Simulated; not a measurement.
## ZnSe (Stilleite, F-43m): free strain along [001] against strain, fitted and tested on a withheld row

System: ZnSe (Stilleite, F-43m), 1 Zn and 1 Se in the cell. From the study “ZnSe (Stilleite, F-43m): modes against biaxial strain in the (001) plane”.

Method: DFT PBE, scalar-relativistic, plane waves, PAW; PAW set soft_1. Settings shared by all rows: cutoff 420 eV. Only the zone centre was solved, so an instability at another wavevector cannot show here.

Stress is positive in compression; energies are extrapolated to zero smearing, and E0 is that at rest; the axis is the normal of the plane; the edges not held and the atoms are relaxed in each cell.

Results; the value marked ? is withheld:

| strain (%) | free strain along [001] (%) |
| --- | --- |
| -4 | 4.441 |
| -3 | 3.348 |
| -2 | 2.245 |
| -1 | 1.131 |
| 0 | 0.000 |
| 1 | -1.136 |
| 2 | ? |
| 3 | -3.466 |
| 4 | -4.660 |

Q: Choose a law, fit it, and give the withheld free strain along [001] (strain = 2 %).

**Law.** A free edge answers a strain in proportion at first, so a cubic holds the ratio and its change. In symbols, y = c0 + c1 x + c2 x² + c3 x³, both in %, with free strain along [001] in %.

**Fit.** Least squares on 8 rows gives c0 = 0.0033817, c1 = -1.13341, c2 = -0.0070174 and c3 = -2.6183e-4.

| strain (%) | computed | fit | computed − fit |
| --- | --- | --- | --- |
| -4 | 4.441 | 4.4415 | -0.0005 |
| -3 | 3.348 | 3.3475 | 0.0005 |
| -2 | 2.245 | 2.2442 | 0.0008 |
| -1 | 1.131 | 1.1300 | 0.0010 |
| 0 | 0.000 | 0.0034 | -0.0034 |
| 1 | -1.136 | -1.1373 | 0.0013 |
| 3 | -3.466 | -3.4671 | 0.0011 |
| 4 | -4.660 | -4.6593 | -0.0007 |

At zero strain the ratio is −c1 = 1.13, which for a (001) plane of a cubic crystal is 2 C12/C11.

**Prediction.** At strain = 2 % the law predicts -2.2936 %. The computed value is -2.292 %, 0.0016 above the prediction (0.1 % of it). The row lies between fitted rows, so this is an interpolation. The miss is about equal to the rms residual of the fit, 0.0014.

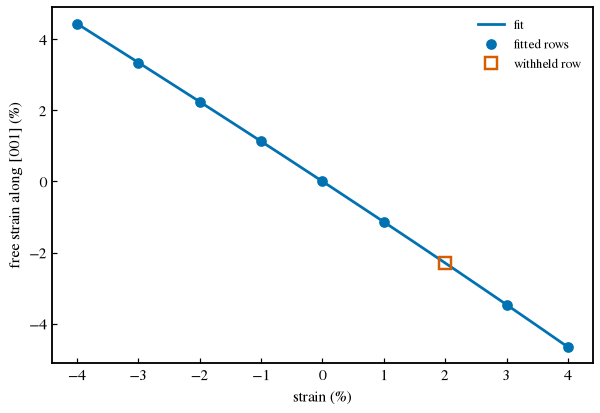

The rows, the fitted law and the withheld row.

Measured cost of this study's runs, whether or not they are used above (PBE, ZnSe, 2 atoms, cutoff 420 eV), all on 4 threads of AMD EPYC (Zen 3), shared host:

| run | k-mesh | runs | wall time |
| --- | --- | --- | --- |
| cell relaxation | 8×8×8 | 1 | 9.2 s |
| cell relaxation | 12×12×12 | 9 | 7.6 to 31 s each |
| DFPT phonons | 12×12×12 | 9 | 1.9 to 6.4 min each |

[Hosts, paths, dates, database ids (printed as entryN), source tags and the programs' standing remarks are cut or masked in the printed files.]
